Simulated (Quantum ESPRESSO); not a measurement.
# CrCl3: orders under biaxial strain

How does biaxial strain change the magnetic state of CrCl3?

Program: Quantum ESPRESSO 7.5. Level of theory: PBE with U = 3.5 eV on Cr d (ortho-atomic projectors); plane waves with GBRV 1.5 PBE potentials, no spin-orbit coupling. Results are calculated unless marked as measured.

### Step 1. The structure

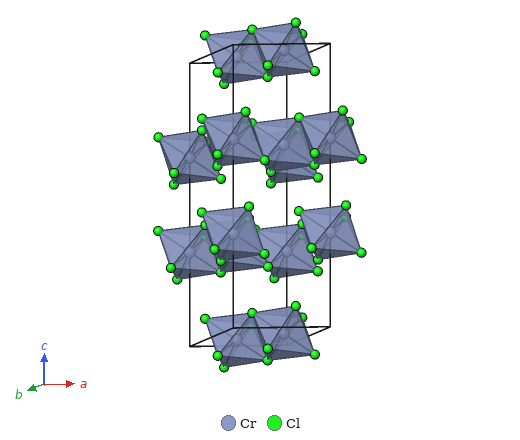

The cell as given, from a free direction (chromium light blue, chlorine green). This picture shows the conventional cell, with its axes. Some periodic images of atoms are drawn too.

The cell comes from Materials Project 2023-11-01, a database of computed structures, and need not be the stable phase.

### Step 2. Biaxial 0.96, ferro ++

Lengths in the Cartesian xy plane scale by the factor; z is kept. Atoms keep their fractional places. Seeded atoms are those given a starting moment.

Input file pw.in:

```
&CONTROL
  calculation = 'scf'
  prefix = 'pwscf'
  outdir = './tmp'
  pseudo_dir = './pseudo'
  disk_io = 'nowf'
  tprnfor = .true.
  tstress = .true.
/
&SYSTEM
  ibrav = 0
  nat = 8
  ntyp = 2
  ecutwfc = 40
  ecutrho = 280
  nbnd = 50
  occupations = 'smearing'
  smearing = 'fd'
  degauss = 0.00367493
  nspin = 2
  starting_magnetization(1) = 0.2143
  starting_magnetization(2) = 0
/
&ELECTRONS
  conv_thr = 1.6d-08
  electron_maxstep = 150
  mixing_beta = 0.3
/
ATOMIC_SPECIES
Cr     51.9961 cr_pbe_v1.5.uspp.F.UPF
Cl     35.4500 cl_pbe_v1.4.uspp.F.UPF
CELL_PARAMETERS bohr
   5.4388827982    3.1401404477   11.2660490109
  -5.4388827982    3.1401404477   11.2660490109
   0.0000000000   -6.2802808953   11.2660490109
ATOMIC_POSITIONS crystal
Cr      0.3334694100    0.3334694100    0.3334694100
Cr      0.6665305900    0.6665305900    0.6665305900
Cl      0.7189922000    0.0743753200    0.4306540800
Cl      0.9256246800    0.5693459200    0.2810078000
Cl      0.0743753200    0.4306540800    0.7189922000
Cl      0.5693459200    0.2810078000    0.9256246800
Cl      0.2810078000    0.9256246800    0.5693459200
Cl      0.4306540800    0.7189922000    0.0743753200
K_POINTS automatic
4 4 4 0 0 0
HUBBARD {ortho-atomic}
U Cr-3d 3.5000
```

The run is started by

```bash
OMP_NUM_THREADS=1 mpirun -n 4 pw.x -nk 4 -in pw.in > pw.out
```

Log:

```text
Program PWSCF v.7.5 starts

     Message from routine setup:
     using ibrav=0 with symmetry is DISCOURAGED, use correct ibrav instead

     K-points division:     npool     =       4
     Subspace diagonalization in iterative solution of the eigenvalue problem:

     bravais-lattice index     =            0
     lattice parameter (alat)  =      12.8983  a.u.
     unit-cell volume          =    1154.4674 (a.u.)^3
     number of atoms/cell      =            8
     number of atomic types    =            2
     number of electrons       =        70.00
     number of Kohn-Sham states=           50
     kinetic-energy cutoff     =      40.0000  Ry
     charge density cutoff     =     280.0000  Ry
     scf convergence threshold =      1.6E-08
     mixing beta               =       0.3000
     number of iterations used =            8  plain     mixing
     Exchange-correlation=  SLA  PW   PBX  PBC
                           (   1   4   3   4   0   0   0)
     Hubbard projectors: ortho-atomic
     Hubbard parameters of DFT+U (Dudarev formulation) in eV:
     U(Cr-3d) =  3.5000

     Internal variables: lda_plus_u =T, lda_plus_u_kind = 0

     Internal variables: orbital_resolved =F, hub_pot_fix =F, apply_U = F

     celldm(1)=  12.898286  celldm(2)=   0.000000  celldm(3)=   0.000000
     celldm(4)=   0.000000  celldm(5)=   0.000000  celldm(6)=   0.000000

     crystal axes: (cart. coord. in units of alat)
               a(1) = (   0.421675   0.243454   0.873453 )
               a(2) = (  -0.421675   0.243454   0.873453 )
               a(3) = (   0.000000  -0.486908   0.873453 )

     reciprocal axes: (cart. coord. in units 2 pi/alat)
               b(1) = (  1.185748  0.684592  0.381627 )
               b(2) = ( -1.185748  0.684592  0.381627 )
               b(3) = (  0.000000 -1.369184  0.381627 )

     PseudoPot. # 1 for Cr read from file:
     cr_pbe_v1.5.uspp.F.UPF
     Pseudo is Ultrasoft + core correction, Zval = 14.0

     PseudoPot. # 2 for Cl read from file:
     cl_pbe_v1.4.uspp.F.UPF
     Pseudo is Ultrasoft + core correction, Zval =  7.0

     atomic species   valence    mass     pseudopotential
     Cr               14.00    51.99610     Cr( 1.00)
     Cl                7.00    35.45000     Cl( 1.00)

     Starting magnetic structure
     atomic species   magnetization
     Cr              0.214
     Cl              0.000

      6 Sym. Ops., with inversion, found

   Cartesian axes

     site n.     atom                  positions (alat units)
         1        Cr     tau(   1) = (   0.0000000   0.0000000   0.8738097  )
         2        Cr     tau(   2) = (  -0.0000000   0.0000000   1.7465498  )
         3        Cl     tau(   3) = (   0.2718187  -0.0165404   1.0691255  )
         4        Cl     tau(   4) = (   0.1502338   0.2271317   1.5512340  )
         5        Cl     tau(   5) = (  -0.1502338  -0.2271317   1.0691255  )
         6        Cl     tau(   6) = (   0.1215849  -0.2436721   1.5512340  )
         7        Cl     tau(   7) = (  -0.2718187   0.0165404   1.5512340  )
         8        Cl     tau(   8) = (  -0.1215849   0.2436721   1.0691255  )

     number of k points=    14  Fermi-Dirac smearing, width (Ry)=  0.0037
                       cart. coord. in units 2pi/alat
        k(    1) = (   0.0000000   0.0000000   0.0000000), wk =   0.0156250
        k(    2) = (   0.0000000  -0.3422959   0.0954068), wk =   0.0937500
        k(    3) = (   0.0000000   0.6845918  -0.1908135), wk =   0.0468750
        k(    4) = (  -0.2964369  -0.1711479   0.1908135), wk =   0.0937500
        k(    5) = (  -0.2964369   0.8557397  -0.0954068), wk =   0.0937500
        [... 9 further k-points ...]

     Dense  grid:    91285 G-vectors     FFT dimensions: (  72,  72,  72)

     Smooth grid:    39411 G-vectors     FFT dimensions: (  54,  54,  54)

     Check: negative core charge=   -0.000003
     Generating pointlists ...
     new r_m :   0.1382 (alat units)  1.7830 (a.u.) for type    1
     new r_m :   0.1382 (alat units)  1.7830 (a.u.) for type    2

     Initial potential from superposition of free atoms

     starting charge      67.9999, renormalised to      70.0000

     negative rho (up, down):  4.718E-02 4.723E-02

     STARTING HUBBARD OCCUPATIONS:

     =================== HUBBARD OCCUPATIONS ===================
     ------------------------ ATOM    1 ------------------------
     Tr[ns(  1)] (up, down, total) =   3.40000  0.00000  3.40000
     Atomic magnetic moment for atom   1 =   3.40000
     [... lines left out ...]
     ------------------------ ATOM    2 ------------------------
     Tr[ns(  2)] (up, down, total) =   3.40000  0.00000  3.40000
     Atomic magnetic moment for atom   2 =   3.40000
     [... lines left out ...]
     Number of occupied Hubbard levels =    6.8000

     Atomic wfc used for Hubbard projectors are orthogonalized

     Starting wfcs are   44 randomized atomic wfcs +    6 random wfcs

     Self-consistent Calculation

     iteration #  1     ecut=    40.00 Ry     beta= 0.30
     Davidson diagonalization with overlap
     ethr =  1.00E-02,  avg # of iterations =  5.4

     =================== HUBBARD OCCUPATIONS ===================
     ------------------------ ATOM    1 ------------------------
     Tr[ns(  1)] (up, down, total) =   3.72329  0.48542  4.20872
     Atomic magnetic moment for atom   1 =   3.23787
     [... lines left out ...]
     ------------------------ ATOM    2 ------------------------
     Tr[ns(  2)] (up, down, total) =   3.72329  0.48542  4.20872
     Atomic magnetic moment for atom   2 =   3.23787
     [... lines left out ...]
     Number of occupied Hubbard levels =    8.4174

     Threshold (ethr) on eigenvalues was too large:
     Diagonalizing with lowered threshold

     Davidson diagonalization with overlap
     ethr =  4.93E-04,  avg # of iterations =  3.1

     negative rho (up, down):  4.589E-02 4.700E-02

     total energy              =    -551.02719317 Ry
     estimated scf accuracy    <       0.40525363 Ry

     total magnetization       =     6.00 Bohr mag/cell
     absolute magnetization    =     7.02 Bohr mag/cell

     iteration #  2     ecut=    40.00 Ry     beta= 0.30
     Davidson diagonalization with overlap
     ethr =  5.79E-04,  avg # of iterations =  2.2

     negative rho (up, down):  4.442E-02 4.874E-02

     total energy              =    -551.07482170 Ry
     estimated scf accuracy    <       0.08556497 Ry

     total magnetization       =     6.00 Bohr mag/cell
     absolute magnetization    =     6.82 Bohr mag/cell

     [... further iterations left out ...]

     iteration # 13     ecut=    40.00 Ry     beta= 0.30
     Davidson diagonalization with overlap
     ethr =  1.53E-10,  avg # of iterations =  2.0

     negative rho (up, down):  4.315E-02 5.327E-02

     total energy              =    -551.10601538 Ry
     estimated scf accuracy    <       0.00000002 Ry

     total magnetization       =     6.00 Bohr mag/cell
     absolute magnetization    =     6.81 Bohr mag/cell

     iteration # 14     ecut=    40.00 Ry     beta= 0.30
     Davidson diagonalization with overlap
     ethr =  3.36E-11,  avg # of iterations =  2.0

     negative rho (up, down):  4.315E-02 5.327E-02

     Magnetic moment per site  (integrated on atomic sphere of radius R)
     atom   1 (R=0.138)  charge= 11.6319  magn=  2.7316
     atom   2 (R=0.138)  charge= 11.6319  magn=  2.7316
     atom   3 (R=0.138)  charge=  4.9714  magn= -0.0356
     atom   4 (R=0.138)  charge=  4.9714  magn= -0.0356
     atom   5 (R=0.138)  charge=  4.9714  magn= -0.0356
     atom   6 (R=0.138)  charge=  4.9714  magn= -0.0356
     atom   7 (R=0.138)  charge=  4.9714  magn= -0.0356
     atom   8 (R=0.138)  charge=  4.9714  magn= -0.0356

     End of self-consistent calculation

     =================== HUBBARD OCCUPATIONS ===================
     ------------------------ ATOM    1 ------------------------
     Tr[ns(  1)] (up, down, total) =   3.70829  0.59605  4.30434
     Atomic magnetic moment for atom   1 =   3.11224
     [... lines left out ...]
     ------------------------ ATOM    2 ------------------------
     Tr[ns(  2)] (up, down, total) =   3.70829  0.59605  4.30434
     Atomic magnetic moment for atom   2 =   3.11224
     [... lines left out ...]
     Number of occupied Hubbard levels =    8.6087

     [... lines left out ...]
     the Fermi energy is     5.4056 ev

!    total energy              =    -551.10601555 Ry
     estimated scf accuracy    <          3.9E-09 Ry
     smearing contrib. (-TS)   =      -0.00000000 Ry
     internal energy E=F+TS    =    -551.10601555 Ry

     The total energy is F=E-TS. E is the sum of the following terms:
     one-electron contribution =    -375.23790761 Ry
     hartree contribution      =     210.03886220 Ry
     xc contribution           =    -102.01420116 Ry
     ewald contribution        =    -284.14904821 Ry
     Hubbard energy            =       0.25627923 Ry

     total magnetization       =     6.00 Bohr mag/cell
     absolute magnetization    =     6.81 Bohr mag/cell

     convergence has been achieved in  14 iterations

     negative rho (up, down):  4.315E-02 5.327E-02

     Forces acting on atoms (cartesian axes, Ry/au):

     atom    1 type  1   force =    -0.00000000    0.00000000   -0.00047026
     atom    2 type  1   force =    -0.00000000   -0.00000000    0.00047026
     atom    3 type  2   force =     0.01193675    0.02018701    0.03030974
     atom    4 type  2   force =    -0.01151409    0.02043103   -0.03030974
     atom    5 type  2   force =     0.01151409   -0.02043103    0.03030974
     atom    6 type  2   force =     0.02345084   -0.00024402   -0.03030974
     atom    7 type  2   force =    -0.01193675   -0.02018701   -0.03030974
     atom    8 type  2   force =    -0.02345084    0.00024402    0.03030974

     Total force =     0.093875     Total SCF correction =     0.000085

     Computing stress (Cartesian axis) and pressure

     negative rho (up, down):  4.315E-02 5.327E-02
          total   stress  (Ry/bohr**3)                   (kbar)     P=       92.20
   0.00069744  -0.00000000   0.00000000          102.60       -0.00        0.00
   0.00000000   0.00069744  -0.00000000            0.00      102.60       -0.00
   0.00000000  -0.00000000   0.00048533            0.00       -0.00       71.39

=------------------------------------------------------------------------------=
   JOB DONE.
=------------------------------------------------------------------------------=
```

Run time: 1.9 min. Hardware: 4 MPI ranks of Arm Neoverse V1, shared host; peak memory 0.94 GiB; 7.8 min of CPU time.

Spin moment in the atom's sphere by atom:

| atom | spin moment in the atom's sphere (μB) |
| --- | --- |
| Cr1 | 2.73 |
| Cr2 | 2.73 |
| Cl3 | -0.04 |
| Cl4 | -0.04 |
| Cl5 | -0.04 |
| Cl6 | -0.04 |
| Cl7 | -0.04 |
| Cl8 | -0.04 |

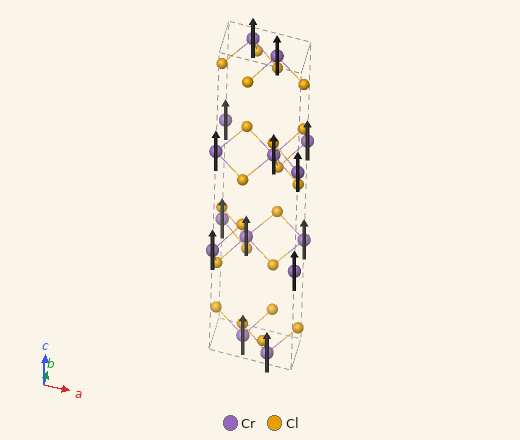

Spin moment in the atom's sphere as arrows, the longest 2.73 μB. Up and down stand for the sign. Arrows give size and sign along the axis of quantisation, drawn up and down the page. Bonds to atoms that aren't drawn are left out. Some periodic images of atoms are drawn too.

Numbers from this step:

- smearing term TS: 1.50e-12 eV
- pressure: 9.220 GPa
- magnetization: 6 μB
- absolute magnetization: 6.806 μB
- final state: ferromagnetic

### Step 3. Biaxial 0.96, antiferro +-

pw.in, as its differences from that of step 2:

```diff
@@ -12,6 +12,6 @@
   nat = 8
-  ntyp = 2
+  ntyp = 3
   ecutwfc = 40
   ecutrho = 280
-  nbnd = 50
+  nbnd = 47
   occupations = 'smearing'
@@ -21,3 +21,4 @@
   starting_magnetization(1) = 0.2143
-  starting_magnetization(2) = 0
+  starting_magnetization(2) = -0.2143
+  starting_magnetization(3) = 0
 /
@@ -29,3 +30,4 @@
 ATOMIC_SPECIES
-Cr     51.9961 cr_pbe_v1.5.uspp.F.UPF
+Cr1    51.9961 cr_pbe_v1.5.uspp.F.UPF
+Cr2    51.9961 cr_pbe_v1.5.uspp.F.UPF
 Cl     35.4500 cl_pbe_v1.4.uspp.F.UPF
@@ -36,4 +38,4 @@
 ATOMIC_POSITIONS crystal
-Cr      0.3334694100    0.3334694100    0.3334694100
-Cr      0.6665305900    0.6665305900    0.6665305900
+Cr1     0.3334694100    0.3334694100    0.3334694100
+Cr2     0.6665305900    0.6665305900    0.6665305900
 Cl      0.7189922000    0.0743753200    0.4306540800
@@ -47,2 +49,3 @@
 HUBBARD {ortho-atomic}
-U Cr-3d 3.5000
+U Cr1-3d 3.5000
+U Cr2-3d 3.5000
```

Log:

```text
     [... lines left out ...]
Program PWSCF v.7.5 starts
     [... lines left out ...]
     number of atoms/cell      =            8
     [... lines left out ...]
     number of electrons       =        70.00
     number of Kohn-Sham states=           47
     kinetic-energy cutoff     =      40.0000  Ry
     charge density cutoff     =     280.0000  Ry
     scf convergence threshold =      1.6E-08
     [... lines left out ...]
      3 Sym. Ops. (no inversion) found
     [... lines left out ...]
     number of k points=    14  Fermi-Dirac smearing, width (Ry)=  0.0037
     [... lines left out ...]
     iteration # 14     ecut=    40.00 Ry     beta= 0.30
     [... lines left out ...]
     Magnetic moment per site  (integrated on atomic sphere of radius R)
     atom   1 (R=0.138)  charge= 11.6302  magn=  2.7012
     atom   2 (R=0.138)  charge= 11.6302  magn= -2.7012
     atom   3 (R=0.138)  charge=  4.9715  magn=  0.0001
     atom   4 (R=0.138)  charge=  4.9715  magn= -0.0001
     atom   5 (R=0.138)  charge=  4.9715  magn=  0.0001
     atom   6 (R=0.138)  charge=  4.9715  magn= -0.0001
     atom   7 (R=0.138)  charge=  4.9715  magn= -0.0001
     atom   8 (R=0.138)  charge=  4.9715  magn=  0.0001
     [... lines left out ...]
     Tr[ns(  1)] (up, down, total) =   3.69465  0.61000  4.30465
     [... lines left out ...]
     Tr[ns(  2)] (up, down, total) =   0.61000  3.69465  4.30466
     [... lines left out ...]
     the Fermi energy is     5.3837 ev
!    total energy              =    -551.10462263 Ry
     estimated scf accuracy    <       0.00000001 Ry
     smearing contrib. (-TS)   =      -0.00000000 Ry
     [... lines left out ...]
     total magnetization       =     0.00 Bohr mag/cell
     absolute magnetization    =     6.71 Bohr mag/cell
     convergence has been achieved in  14 iterations
     [... lines left out ...]
     Total force =     0.096894     Total SCF correction =     0.000334
     [... lines left out ...]
          total   stress  (Ry/bohr**3)                   (kbar)     P=       91.12
     [... lines left out ...]
```

The job ended after 1.9 min (4 MPI ranks; peak memory 0.95 GiB).

Spin moment in the atom's sphere by atom:

| atom | spin moment in the atom's sphere (μB) |
| --- | --- |
| Cr1 | 2.70 |
| Cr2 | -2.70 |
| Cl3 | 0.00 |
| Cl4 | 0.00 |
| Cl5 | 0.00 |
| Cl6 | 0.00 |
| Cl7 | 0.00 |
| Cl8 | 0.00 |

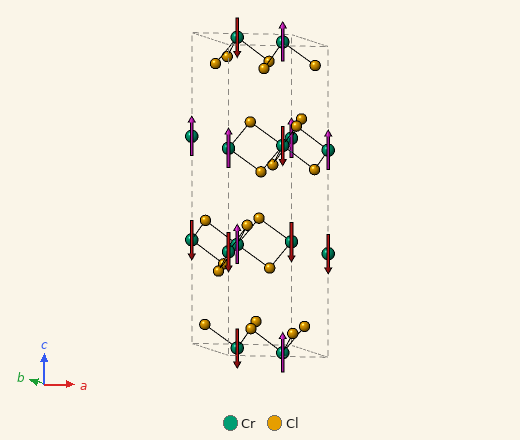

Spin moment in the atom's sphere as arrows, the longest 2.70 μB. Up and down stand for the sign. Arrows give size and sign along the axis of quantisation, drawn up and down the page. The two directions have two colours. Bonds to atoms that aren't drawn are left out. Some periodic images of atoms are drawn too.

Read from the output:

```
smearing term TS       : 6.70e-13 eV
pressure               : 9.112 GPa
magnetization          : 0 μB
absolute magnetization : 6.706 μB
final state            : antiferromagnetic
```

### Step 4. Biaxial 0.96, no spin polarisation

pw.in, as its differences from that of step 3:

```diff
@@ -12,3 +12,3 @@
   nat = 8
-  ntyp = 3
+  ntyp = 2
   ecutwfc = 40
@@ -19,6 +19,2 @@
   degauss = 0.00367493
-  nspin = 2
-  starting_magnetization(1) = 0.2143
-  starting_magnetization(2) = -0.2143
-  starting_magnetization(3) = 0
 /
@@ -30,4 +26,3 @@
 ATOMIC_SPECIES
-Cr1    51.9961 cr_pbe_v1.5.uspp.F.UPF
-Cr2    51.9961 cr_pbe_v1.5.uspp.F.UPF
+Cr     51.9961 cr_pbe_v1.5.uspp.F.UPF
 Cl     35.4500 cl_pbe_v1.4.uspp.F.UPF
@@ -38,4 +33,4 @@
 ATOMIC_POSITIONS crystal
-Cr1     0.3334694100    0.3334694100    0.3334694100
-Cr2     0.6665305900    0.6665305900    0.6665305900
+Cr      0.3334694100    0.3334694100    0.3334694100
+Cr      0.6665305900    0.6665305900    0.6665305900
 Cl      0.7189922000    0.0743753200    0.4306540800
@@ -49,3 +44,2 @@
 HUBBARD {ortho-atomic}
-U Cr1-3d 3.5000
-U Cr2-3d 3.5000
+U Cr-3d 3.5000
```

Log:

```text
     [... lines left out ...]
Program PWSCF v.7.5 starts
     [... lines left out ...]
     number of atoms/cell      =            8
     [... lines left out ...]
     number of electrons       =        70.00
     number of Kohn-Sham states=           47
     kinetic-energy cutoff     =      40.0000  Ry
     charge density cutoff     =     280.0000  Ry
     scf convergence threshold =      1.6E-08
     [... lines left out ...]
      6 Sym. Ops., with inversion, found
     [... lines left out ...]
     number of k points=    14  Fermi-Dirac smearing, width (Ry)=  0.0037
     [... lines left out ...]
     iteration # 14     ecut=    40.00 Ry     beta= 0.30
     [... lines left out ...]
     Tr[ns(  1)] =   4.48295
     [... lines left out ...]
     Tr[ns(  2)] =   4.48295
     [... lines left out ...]
     the Fermi energy is     5.3847 ev
!    total energy              =    -550.57411461 Ry
     estimated scf accuracy    <          4.6E-09 Ry
     smearing contrib. (-TS)   =      -0.00829577 Ry
     [... lines left out ...]
     convergence has been achieved in  14 iterations
     [... lines left out ...]
     Total force =     0.036015     Total SCF correction =     0.000117
     [... lines left out ...]
          total   stress  (Ry/bohr**3)                   (kbar)     P=       39.22
     [... lines left out ...]
```

It took 63 s on 4 MPI ranks; peak memory 0.72 GiB.

This step gave:

```yaml
smearing_term_ts: 0.1129 eV
pressure: 3.922 GPa
final_state: non-magnetic (no spin polarisation)
```

[end of part 1 of 2]

[Logs and program files are shortened in this print: banners, set-up blocks, solver, clock and traceback lines can be left out without a mark of their own.]

[Logs are printed without paths, hosts, clocks, repeated set-up lines and the standing remarks that a program may print on its own settings, such as how far it seeks lower states.]

[Hosts, paths, dates, database ids (printed as entryN), source tags and the programs' standing remarks are cut or masked in the printed files.]

[Where a cell is said to come from a database of computed structures, the database is the Materials Project.]
